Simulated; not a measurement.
# SiS2: a relaxation

Aim: relax the cell and atoms of SiS2.

Computed with an electronic-structure code (DFT PBE+D3(BJ), scalar-relativistic, plane waves, PAW, unless a step's input says otherwise).

## 1. The structure to begin with

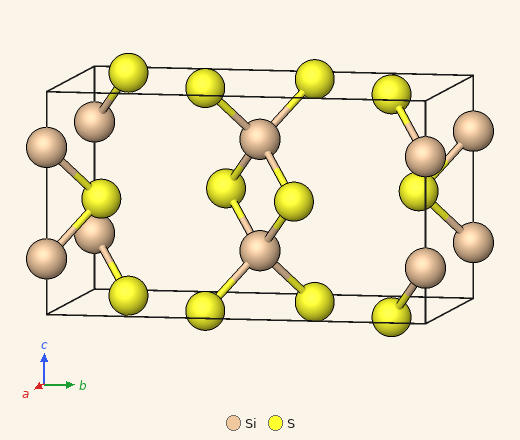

Start, viewed slightly off an axis; silicon light orange, sulfur yellow. Atoms on the faces are drawn again on the opposite ones. The cell drawn here is the conventional one.

Structure file:

```
Si S
1.0
    -2.82500    4.78500    2.77000
     2.82500   -4.78500    2.77000
     2.82500    4.78500   -2.77000
Si S
2 4
Cartesian
  0.0000 0.0000 4.1550
  0.0000 0.0000 1.3850
  1.5990 3.6653 2.7700
  1.2261 1.1197 0.0000
  1.2260 -1.1197 2.7700
  1.5990 5.9047 0.0000
```

The structure comes from the Crystallography Open Database.

## 2. Probe: one point at the start

Contents of input.yaml:

```yaml
crystal:
  lattice:
    - [-2.825, 4.785, 2.77]
    - [2.825, -4.785, 2.77]
    - [2.825, 4.785, -2.77]
  atoms:
    - { symbol: Si, position: [0.75, 0.75, 0.0] }
    - { symbol: Si, position: [0.25, 0.25, 0.0] }
    - { symbol: S, position: [0.883, 0.783, 0.666] }
    - { symbol: S, position: [0.117, 0.217, 0.334] }
    - { symbol: S, position: [0.383, 0.717, 0.1] }
    - { symbol: S, position: [0.617, 0.283, 0.9] }
basis:
  ecutwfc: 420
kpoints:
  mp_grid: { grid: [4, 4, 4] }
hamiltonian:
  xc: pbe
  dispersion: d3bj
scf:
  occupations: { method: gaussian, width: 0.1 }
output:
  forces: true
  stress: true
  eigenvalues: true
```

Run with:

```sh
$ dft run input.yaml --threads 4 --pin off --max-ram 9216MiB --backend cpu --events-out ev --progress --plain --runs-dir out
```

Standard output:

```text
Warning: RAYON_NUM_THREADS=4 ignored (pool sized by the plan → 4); use --threads N
Engine: dft, aarch64-unknown-linux-gnu
Pseudopotentials: kind: paw
Pseudopotential: Si, paw, valence charge 4, recommended cutoff 420 eV (normal), Si.paw
Pseudopotential: S, paw, valence charge 6, recommended cutoff 420 eV (normal), S.paw
Functional definition: PBE
  parameter kappa = 0.804
  parameter beta = 0.06672455060314922
  exchange = pbe_x(kappa = kappa, mu = beta*pi^2/3)
  correlation = pbe_c(beta = beta)
Crystal: 6 atoms, lattice volume = 149.775 Å³
Basis set: ecut = 420 eV, 2959 PW (Γ), exchange–correlation on 90×90×90 points (8 copies of the dense FFT grid, shifted against one another)
Bands: 22, of which v1, the nominal top of the filled ones, is band 16 counted from 1 (15 counted from 0)
Symmetry: 8 space group operations
Space group: Ibam (ITA 72), of the structure as read, at distance tolerance 5.3e-5 Å
k-points: 18 of 64
Non-local potential: Si, projectors of the file, l = 0: 2, l = 1: 2, l = 2: 2
Non-local potential: S, projectors of the file, l = 0: 2, l = 1: 2, l = 2: 2
PAW form: soft (Blöchl's): semilocal exchange-correlation on the pseudo side does not see the compensation charge
PAW one-centre angular grid: Si, 110 points (default); XC on 64 Gauss nodes
PAW one-centre angular grid: S, 110 points (default); XC on 64 Gauss nodes
Initial density: superposition of atomic densities (neutral atoms: chi_scale 0, normalization atom), corrected by the library's trained network
Initial wavefunctions: pseudopotential atomic-orbital guess
Functional: x = pbe(κ = 0.804, μ = 0.2195149727645171), c = pbe(β = 0.06672455060314922)
SCF iter   1: F=—  HF=-4885.197836 eV  |F-HF|=—  |Δ(HF+E_count)|=         —  Δρ=1.08e-3  dr2=8.87e-4  ethr=1.77e-3  ⟨swp⟩=6.9  Hψ=2367  notcnv=0
preconditioner: auto → Resta (q_TF=auto, 2.109 Å⁻¹)  ε∞=3.9  [insulator: Δε(μ)=2.629 eV  Ē_g=10.043 eV  σ=0.100 eV  W_gap=1.00  n_scr=22 (ndim 8)  ℏωp=17.2 eV  f_vac=0.010  D(μ)=0.00/eV (n_scr^D=0)  ε∞_Penn≈3.9]
SCF iter   2: F=—  HF=-4885.196348 eV  |F-HF|=—  |Δ(HF+E_count)|=   1.49e-3  Δρ=6.44e-4  dr2=4.53e-4  ethr=2.77e-6  ⟨swp⟩=2.2  Hψ=831  notcnv=0
SCF iter   3: F=—  HF=-4885.196983 eV  |F-HF|=—  |Δ(HF+E_count)|=   6.35e-4  Δρ=2.37e-4  dr2=4.18e-5  ethr=1.41e-6  ⟨swp⟩=2.0  Hψ=572  notcnv=0
SCF iter   4: F=—  HF=-4885.197204 eV  |F-HF|=—  |Δ(HF+E_count)|=   2.21e-4  Δρ=6.24e-5  dr2=9.12e-6  ethr=1.31e-7  ⟨swp⟩=2.0  Hψ=655  notcnv=0
automatic band count: iteration 4 solves 21 bands in place of 22: the levels show a gap, and the empty bands left out lie too high to hold charge; the band table lists the bands solved (type scf.n_extra_bands for more)
SCF iter   5: F=—  HF=-4885.197213 eV  |F-HF|=—  |Δ(HF+E_count)|=   8.48e-6  Δρ=2.27e-5  dr2=2.05e-6  ethr=2.85e-8  ⟨swp⟩=2.1  Hψ=570  notcnv=0
SCF iter   6: F=—  HF=-4885.197213 eV  |F-HF|=—  |Δ(HF+E_count)|=   1.07e-7  Δρ=5.47e-6  dr2=1.05e-7  ethr=6.42e-9  ⟨swp⟩=2.1  Hψ=569  notcnv=0
SCF iter   7: F=-4885.197213 eV  HF=-4885.197213 eV  |F-HF|=9.37e-10  |Δ(HF+E_count)|=   6.03e-9  Δρ=7.50e-7  dr2=2.11e-9  ethr=3.13e-10  ⟨swp⟩=7.2  Hψ=1579  notcnv=0
SCF 1 converged in 7 iterations: F = -4885.197213 eV  dr2 = 2.11e-9
SCF converged after 7 iterations
Free energy (F): -4885.197213 eV
Harris-Foulkes:  -4885.197213 eV  (|F-HF|=9.37e-10)
Internal energy: -4885.197213 eV  (E = F + TS)
E sigma→0 (E₀):  -4885.197213 eV
Fermi energy:    4.153253 eV
--- Per-component energies (eV) ---
  E_band       = -83.960178
  E_kinetic    = 510.689375
  E_local      = -833.045561  (includes V_loc(G=0)·N_el)
  E_nonlocal   = 163.507080
  E_hartree    = 271.453080
  E_xc         = -498.939667
  E_vxc        = -443.219323  (∫ρ·V_xc dr)
  E_paw        = -3426.636271  (= ΣΔE_a)
  E_vpaw       = -24.798549  (= ΣTr[D̂ρ^β])
  E_aug_tail   = 0.000018  (compensation charges beyond the density's cutoff)
  E_ewald      = -1070.825282
  E_disp       = -1.399984  (pairwise vdW)
  E_smearing   = -0.000000  (= −TS)
  E_closure    = -0.000000  (closes the sum)
  Σ components = -4885.197213   (vs F -4885.197213, Δ=0.00e0)
--- Forces (eV/Å), atoms counted from 1 ---
  atom   1  Si     0.00000000    -0.00000000     0.00000000
  atom   2  Si    -0.00000000     0.00000000     0.00000000
  atom   3  S      0.41945416     0.25549359     0.00000000
  atom   4  S     -0.41945416    -0.25549359     0.00000000
  atom   5  S     -0.41945416     0.25549359     0.00000000
  atom   6  S      0.41945416    -0.25549359     0.00000000
  max |Σ_I F_I| component: 1.11e-16 eV/Å
--- Stress (GPa, compression-positive) ---
       -2.612730      -0.000000      -0.000000
       -0.000000      -1.753706       0.000000
       -0.000000       0.000000      -1.503765
  P = ⅓ Tr σ = -1.9567 GPa (-19.567 kbar)
--- Band table (eV; the first three rows and the last of 18) ---
  k-point 0: bands = ["-11.6362", "-9.5687", "-9.1384", "-8.9049", "-4.5672", "-3.1941", "-1.9393", "-0.9705", "-0.9086", "-0.0381", "0.0262", "0.8646", "1.3174", "2.0342", "2.1136", "2.2348", "6.2871", "6.4135", "6.6637", "8.3140", "8.6842"]
  k-point 1: bands = ["-11.5689", "-9.5717", "-9.2230", "-8.9804", "-4.5805", "-3.0114", "-1.9562", "-1.0443", "-0.7294", "-0.0924", "0.2100", "1.1782", "1.1868", "1.2960", "1.9834", "2.5760", "6.5882", "6.7880", "7.2788", "7.7898", "8.1910"]
  k-point 2: bands = ["-11.4951", "-9.5693", "-9.3322", "-9.0420", "-4.5930", "-2.8169", "-1.9123", "-1.1207", "-0.5074", "-0.2102", "0.5179", "0.6643", "1.0159", "1.5792", "1.7384", "2.8072", "6.6273", "7.3929", "7.5384", "7.6111", "7.9245"]
  k-point 17: bands = ["-11.4673", "-9.5970", "-9.2594", "-9.1800", "-4.7171", "-2.8096", "-1.5353", "-0.7536", "-0.3631", "0.5097", "0.5261", "0.6953", "0.8786", "0.9681", "1.5060", "2.5700", "5.4679", "6.6644", "6.8832", "7.7042", "7.9535"]
```

Wall time 1.7 s (4 threads of Arm Neoverse N1, shared host); peak memory 0.46 GiB.

The probe gives pressure -2.0 GPa, largest force 0.49 eV/Å, gap on this mesh 2.63 eV. The gap decides the next run's mesh: 6×6×6 points and a smearing of 0.02 eV.

(Continued in part 2 of 2.)
